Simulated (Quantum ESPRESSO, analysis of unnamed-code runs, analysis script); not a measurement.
## Where B_Sn puts its levels in SnO2 (P4_2/mnm) (Quantum ESPRESSO)

At which Fermi levels does B_Sn in SnO2 (P4_2/mnm) change its charge? Model: a cell of 72 host atoms with 1 Sn taken out and 1 B put in.

Program: Quantum ESPRESSO 7.5. Level of theory: Quantum ESPRESSO plane-wave DFT, PBEsol, GBRV 1.5 PBEsol potentials. Results are calculated unless marked as measured.

## 1. Starting point

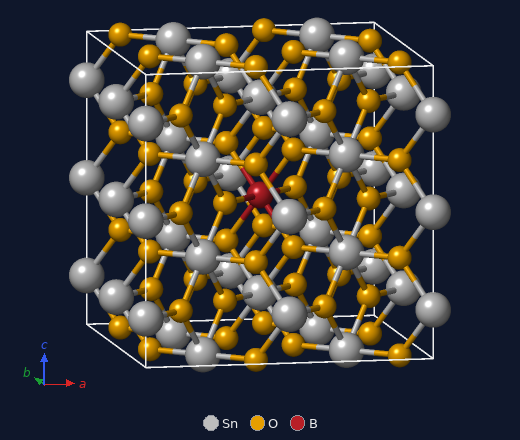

Start, viewed slightly off an axis; tin light grey, oxygen orange, boron red. Some periodic images of atoms are drawn too.

The cell holds 72 atoms: 23 Sn, 48 O and 1 B. Cell: a = 9.545 Å, b = 9.545 Å, c = 9.642 Å, α = 90.0°, β = 90.0°, γ = 90.0°. It derives from SnO2 (space group P4_2/mnm). Nearest the centre at fractional (0.500, 0.500, 0.667): B68 at 0.00 Å, O18 at 2.07 Å, O71 at 2.07 Å, O45 at 2.07 Å, O28 at 2.07 Å, O34 at 2.07 Å, O51 at 2.07 Å, Sn62 at 3.21 Å.

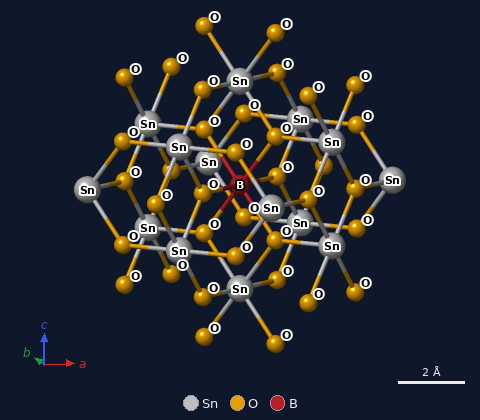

The atoms within 5 Å of the centre.

Coordinates:

```xyz
72
Lattice="9.5451 0.0000 0.0000 0.0000 9.5451 0.0000 0.0000 0.0000 9.6416" Properties=species:S:1:pos:R:3 pbc="T T T"
Sn    2.3863    2.3863    1.6069
Sn    0.0000    0.0000    0.0000
O     0.9244    3.8481    1.6069
O     3.8481    0.9244    1.6069
O     1.4618    1.4618    0.0000
O     3.3107    3.3107    0.0000
Sn    2.3863    2.3863    4.8208
Sn    0.0000    0.0000    3.2139
O     0.9244    3.8481    4.8208
O     3.8481    0.9244    4.8208
O     1.4618    1.4618    3.2139
O     3.3107    3.3107    3.2139
Sn    2.3863    2.3863    8.0347
Sn    0.0000    0.0000    6.4278
O     0.9244    3.8481    8.0347
O     3.8481    0.9244    8.0347
O     1.4618    1.4618    6.4278
O     3.3107    3.3107    6.4278
Sn    2.3863    7.1588    1.6069
Sn    0.0000    4.7726    0.0000
O     0.9244    8.6207    1.6069
O     3.8481    5.6970    1.6069
O     1.4618    6.2344    0.0000
O     3.3107    8.0833    0.0000
Sn    2.3863    7.1588    4.8208
Sn    0.0000    4.7726    3.2139
O     0.9244    8.6207    4.8208
O     3.8481    5.6970    4.8208
O     1.4618    6.2344    3.2139
O     3.3107    8.0833    3.2139
Sn    2.3863    7.1588    8.0347
Sn    0.0000    4.7726    6.4278
O     0.9244    8.6207    8.0347
O     3.8481    5.6970    8.0347
O     1.4618    6.2344    6.4278
O     3.3107    8.0833    6.4278
Sn    7.1588    2.3863    1.6069
Sn    4.7726    0.0000    0.0000
O     5.6970    3.8481    1.6069
O     8.6207    0.9244    1.6069
O     6.2344    1.4618    0.0000
O     8.0833    3.3107    0.0000
Sn    7.1588    2.3863    4.8208
Sn    4.7726    0.0000    3.2139
O     5.6970    3.8481    4.8208
O     8.6207    0.9244    4.8208
O     6.2344    1.4618    3.2139
O     8.0833    3.3107    3.2139
Sn    7.1588    2.3863    8.0347
Sn    4.7726    0.0000    6.4278
O     5.6970    3.8481    8.0347
O     8.6207    0.9244    8.0347
O     6.2344    1.4618    6.4278
O     8.0833    3.3107    6.4278
Sn    7.1588    7.1588    1.6069
Sn    4.7726    4.7726    0.0000
O     5.6970    8.6207    1.6069
O     8.6207    5.6970    1.6069
O     6.2344    6.2344    0.0000
O     8.0833    8.0833    0.0000
Sn    7.1588    7.1588    4.8208
Sn    4.7726    4.7726    3.2139
O     5.6970    8.6207    4.8208
O     8.6207    5.6970    4.8208
O     6.2344    6.2344    3.2139
O     8.0833    8.0833    3.2139
Sn    7.1588    7.1588    8.0347
B     4.7726    4.7726    6.4278
O     5.6970    8.6207    8.0347
O     8.6207    5.6970    8.0347
O     6.2344    6.2344    6.4278
O     8.0833    8.0833    6.4278
```

Known beforehand: the electronic dielectric constant, (4.58, 4.58, 4.84) along x, y and z, and the static one, (13.34, 13.34, 10.15) along x, y and z, from a response run on this crystal (DFPT, PBEsol, ph.x of Quantum ESPRESSO) at that run's own cell.

The cell's shortest repeat is 9.5 Å.

## 2. Quantum ESPRESSO: the charge states

Each charge needs its own total energy at its own relaxed structure. These runs start from structures relaxed at a lower cutoff in the same cell. A uniform background keeps charged cells neutral.

Method: Quantum ESPRESSO plane-wave DFT, PBEsol, GBRV 1.5 PBEsol potentials. One state in full; the table below says how the others differ.

The input, pw.in:

```
&CONTROL
  calculation = 'relax'
  prefix = 'pwscf'
  outdir = './tmp'
  pseudo_dir = './pseudo'
  tprnfor = .true.
  disk_io = 'low'
  nstep = 70
  forc_conv_thr = 0.00097
  etot_conv_thr = 0.0001
/
&SYSTEM
  ibrav = 0
  nat = 72
  ntyp = 3
  ecutwfc = 40
  ecutrho = 324
  nbnd = 311
  occupations = 'fixed'
  tot_charge = -1
  nosym = .true.
/
&ELECTRONS
  conv_thr = 7d-08
  electron_maxstep = 100
  mixing_beta = 0.5
/
&IONS
  ion_dynamics = 'bfgs'
/
ATOMIC_SPECIES
Sn   118.7100 sn_pbesol_v1.4.uspp.F.UPF
O     15.9990 o_pbesol_v1.2.uspp.F.UPF
B     10.8100 b_pbesol_v1.4.uspp.F.UPF
CELL_PARAMETERS angstrom
   9.5451098352    0.0000000000    0.0000000000
   0.0000000000    9.5451098352    0.0000000000
   0.0000000000    0.0000000000    9.6416253861
ATOMIC_POSITIONS crystal
Sn     0.2485868601    0.2483321775    0.1673206668
Sn    -0.0006953431   -0.0009777222    0.0005167973
[... 15 atom lines left out ...]
O      0.3429928040    0.3426569021    0.6665478852
[... 9 atom lines left out ...]
O      0.4288565473    0.5990197210    0.5093550285
[... 5 atom lines left out ...]
O      0.4015300422    0.6040342763    0.8365237252
O      0.1528177848    0.6531040715    0.6662579169
[... 9 atom lines left out ...]
O      0.5992209356    0.4288320245    0.5094497491
[... 5 atom lines left out ...]
O      0.6043822078    0.4009761911    0.8366806379
[... 1 atom line left out ...]
O      0.6533229602    0.1525736860    0.6662847525
[... 2 atom lines left out ...]
Sn     0.4973356734    0.4970139193   -0.0160738688
[... 5 atom lines left out ...]
Sn     0.4977305098    0.4974742593    0.3228418699
[... 4 atom lines left out ...]
Sn     0.7436856190    0.7434437917    0.8334969764
B      0.5501755163    0.5501479998    0.5796740735
[... 2 atom lines left out ...]
O      0.6405820741    0.6407440834    0.6498639440
O      0.8407547162    0.8404690045    0.6684356505
K_POINTS crystal
1
0.25 0.25 0.25 1.0
```

The input, pp_potential.in:

```
&INPUTPP
  prefix = 'pwscf'
  outdir = './tmp'
  filplot = 'potential.dat'
  plot_num = 11
/
&PLOT
  nfile = 1
  filepp(1) = 'potential.dat'
  iflag = 3
  output_format = 6
  fileout = 'potential.cube'
/
```

Command:

```console
$ OMP_NUM_THREADS=1 mpirun -n 4 pw.x -in pw.in > pw.out
$ OMP_NUM_THREADS=1 mpirun -n 4 pp.x -in pp_potential.in > pp_potential.out
```

Output:

```text
[shortened: banners, details of potentials and solvers, and blank lines are left out]
     one sub-group per band group will be used
     scalapack distributed-memory algorithm (size of sub-group:  2*  2 procs)
     bravais-lattice index     =            0
     lattice parameter (alat)  =      18.0376  a.u.
     unit-cell volume          =    5928.0071 (a.u.)^3
     number of atoms/cell      =           72
     number of atomic types    =            3
     number of electrons       =       614.00
     number of Kohn-Sham states=          311
     kinetic-energy cutoff     =      40.0000  Ry
     charge density cutoff     =     324.0000  Ry
     scf convergence threshold =      7.0E-08
     mixing beta               =       0.5000
     number of iterations used =            8  plain     mixing
     energy convergence thresh.=      1.0E-04
     force convergence thresh. =      9.7E-04
     Exchange-correlation= SLA  PW   PSX  PSC
                           (   1   4  10   8   0   0   0)
     nstep                     =           70
     crystal axes: (cart. coord. in units of alat)
               a(1) = (   1.000000   0.000000   0.000000 )
               a(2) = (   0.000000   1.000000   0.000000 )
               a(3) = (   0.000000   0.000000   1.010112 )
     PseudoPot. # 1 for Sn read from file:
     sn_pbesol_v1.4.uspp.F.UPF
     Pseudo is Ultrasoft + core correction, Zval = 14.0
[...]
PseudoPot. # 2 for O  read from file:
     o_pbesol_v1.2.uspp.F.UPF
     Pseudo is Ultrasoft + core correction, Zval =  6.0
[...]
PseudoPot. # 3 for B  read from file:
     b_pbesol_v1.4.uspp.F.UPF
     Pseudo is Ultrasoft + core correction, Zval =  3.0
[...]
k = 0.2500 0.2500 0.2475 ( 25318 PWs)   bands (ev):
   -12.3612 -12.3306 -12.3027 -12.2388 -12.2370 -12.2045 -12.2005 -12.1653
[...]
highest occupied, lowest unoccupied level (ev):     9.1446   10.8058
!    total energy              =   -5209.37145855 Ry
     estimated scf accuracy    <       0.00000003 Ry
[...]
convergence has been achieved in  14 iterations
     Forces acting on atoms (cartesian axes, Ry/au):
     atom    1 type  1   force =     0.00068815    0.00077746   -0.00034174
[...]
Total force =     0.010237     Total SCF correction =     0.000141
[...]
number of scf cycles    =   1
     number of bfgs steps    =   0
     energy             new  =   -5209.3714585458 Ry
     new trust radius        =       0.0029851895 bohr
[...]
ATOMIC_POSITIONS (crystal)
Sn               0.2486250111        0.2483752795        0.1673019103
[...]
Self-consistent Calculation
[...]
k = 0.2500 0.2500 0.2475 ( 25318 PWs)   bands (ev):
   -12.3601 -12.3269 -12.3014 -12.2376 -12.2359 -12.2026 -12.1974 -12.1637
[...]
highest occupied, lowest unoccupied level (ev):     9.1250   10.8084
!    total energy              =   -5209.37161935 Ry
[...]
convergence has been achieved in   8 iterations
     Forces acting on atoms (cartesian axes, Ry/au):
     atom    1 type  1   force =     0.00007219    0.00004286    0.00022608
[...]
Total force =     0.004058     Total SCF correction =     0.000040
[...]
bfgs converged in   4 scf cycles and   3 bfgs steps
[...]
End of BFGS Geometry Optimization
     Final energy             =   -5209.3716193546 Ry
[...]
ATOMIC_POSITIONS (crystal)
Sn               0.2486900685        0.2484492276        0.1673089655
[...]
JOB DONE.
```

Elapsed: 13 min, on 4 MPI ranks of Arm Neoverse V1, shared host; peak memory 3.2 GiB; 53 min of CPU time.

The runs, on 4 MPI ranks of Arm Neoverse V1, shared host:

| charge | moment held (μB) | k-points | occupations | outcome | force calls | largest force component (eV/Å) | time |
| --- | --- | --- | --- | --- | --- | --- | --- |
| −1 | no spin | one point at (¼, ¼, ¼) | fixed | converged | 4 | 0.024 | 13 min |
| 0 | 1 | one point at (¼, ¼, ¼) | fixed | converged | 3 | 0.021 | 21 min |

## 3. Corrections and levels

A charged cell interacts with its periodic copies and the background. The energy of a point charge, screened by the host's static dielectric constant, removes the leading part. The potential at far atoms (Gaussian weight of 0.7 Å), less the host's and less the model's, gives a shift, which enters times the charge.

The host is the defect-free supercell at the same k-points; band edges come from the unit cell, dense mesh. Chemical potentials: B (alpha-rhombohedral (B12)), O (O2 molecule) and Sn (alpha-Sn (diamond)), in the same program.

Quantum ESPRESSO, by state, in eV:

| charge | moment (μB) | energy over the host, electrons at the valence top | point-charge term | shift at far sites | its spread | correction |
| --- | --- | --- | --- | --- | --- | --- |
| −1 | 0 | 2078.75 | 0.174 | -0.294 | 0.120 | 0.468 |
| 0 | 1 | 2078.83 | 0.000 | -0.341 | 0.071 | 0.000 |

Potentials at atomic sites for charge −1, some of the atoms:

| atom | distance from the model charge, at the starting site (Å) | potential less the host's (eV) | point-charge model (eV) |
| --- | --- | --- | --- |
| O71 | 1.905 | -0.585 | 0.312 |
| O51 | 2.136 | 1.635 | 0.195 |
| Sn67 | 3.660 | -0.562 | 0.014 |
| Sn13 | 3.696 | -0.028 | 0.013 |
| O12 | 3.807 | -0.367 | -0.020 |
| O70 | 4.222 | -0.395 | -0.007 |
| O9 | 4.307 | -0.472 | -0.010 |
| Sn32 | 4.755 | -0.435 | 0.009 |
| O23 | 4.922 | -0.286 | -0.059 |
| O39 | 4.952 | -0.199 | -0.053 |
| O52 | 5.663 | -0.131 | -0.057 |
| Sn44 | 5.741 | -0.511 | -0.062 |
| Sn55 | 5.871 | -0.489 | -0.079 |
| O58 | 6.224 | -0.493 | -0.082 |
| Sn2 | 7.469 | -0.341 | -0.090 |

Levels between the charges obtained, the lowest state of each, in eV from the valence top:

| level | corrected | uncorrected |
| --- | --- | --- |
| (0/−1) | 0.389 | -0.079 |

Limit set by the element alone; other compounds of these elements are not counted. Chemical potentials from the elements' reference states: O 0.00 eV, Sn -5.26 eV, B 0.00 eV. Formation energies (O-rich), with the Fermi level at the valence top and at the conduction bottom (gap 0.90 eV):

```csv
charge,at valence top (eV),at conduction bottom (eV),correction included (eV)
0,-1.98,-1.98,0.00
−1,-1.59,-2.50,0.47
```

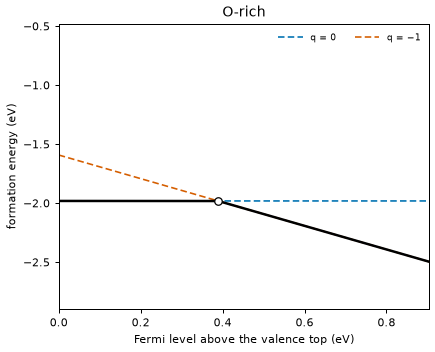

Formation energy against Fermi level; the thick line follows the lowest charge state and circles mark the transition levels.

Limit set by the element alone; other compounds of these elements are not counted. Chemical potentials from the elements' reference states: Sn 0.00 eV, O -2.63 eV, B 0.00 eV. Formation energy by charge state (Sn-rich; gap 0.90 eV):

| charge | at valence top (eV) | at conduction bottom (eV) | correction included (eV) |
| --- | --- | --- | --- |
| 0 | 3.28 | 3.28 | 0.00 |
| −1 | 3.67 | 2.77 | 0.47 |

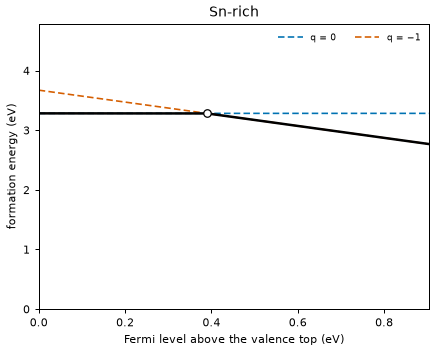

Formation energy against Fermi level; the thick line follows the lowest charge state and circles mark the transition levels.

## 4. Results

| Quantity | Value |
| --- | --- |
| gap of the host | 0.90 eV |
| level (0/minus 1) | 0.39 eV above the valence top |
| formation energy at charge 0, Fermi level at the valence top, the exchanged atoms from their elements | 3.28 eV |
| formation energy at charge minus 1, Fermi level at the valence top, the exchanged atoms from their elements | 3.67 eV |

What this shows: With Quantum ESPRESSO, B_Sn has (0/−1) at 0.39 eV above the valence top, in a gap of 0.90 eV (charges −1 to 0 were run). The largest correction, 0.468 eV at charge −1, is 0.174 eV from the point charge and 0.294 eV from the shift. The largest move off an ideal site is 1.1 Å at charge −1 and 1.1 Å at 0; each charge was relaxed from one start, so a lower structure may have been missed. B68 ends 1.1 to 1.1 Å off the site that it was put on. The potential shift scatters over the far sites; times the charge that is up to 0.12 eV, a measure of how far the corrections hold. Under O-rich conditions the lowest formation energy of the charges run is negative for Fermi levels from 0.00 to 0.90 eV. The foreign element is taken from its own standard phase; compounds that it forms with the host's elements would lower its chemical potential, for oxides and fluorides by several eV, and raise these energies as much. Where the chemical potentials rest on the O2 molecule, as in the limit rich in that element, it is taken at 0 K, with no correction of the binding and no zero-point energy. What this leaves open: one k-point off the zone centre stands for the whole zone; PBEsol makes the gap too small and tends to spread out bound carriers; spin–orbit coupling, which can matter with heavy atoms, is left out.

[Logs are printed without paths, hosts, clocks, repeated set-up lines and the standing remarks that a program may print on its own settings, such as how far it seeks lower states.]

[Hosts, paths, dates, database ids (printed as entryN), source tags and the programs' standing remarks are cut or masked in the printed files.]

[Where a table of states has a column of steps, it counts the stored structures, which are thinned; the runs took as many ionic steps or more.]

[For some hosts the program warned that the k-mesh of the response run may be too coarse for force constants and the static dielectric constant; such warnings are not shown here.]
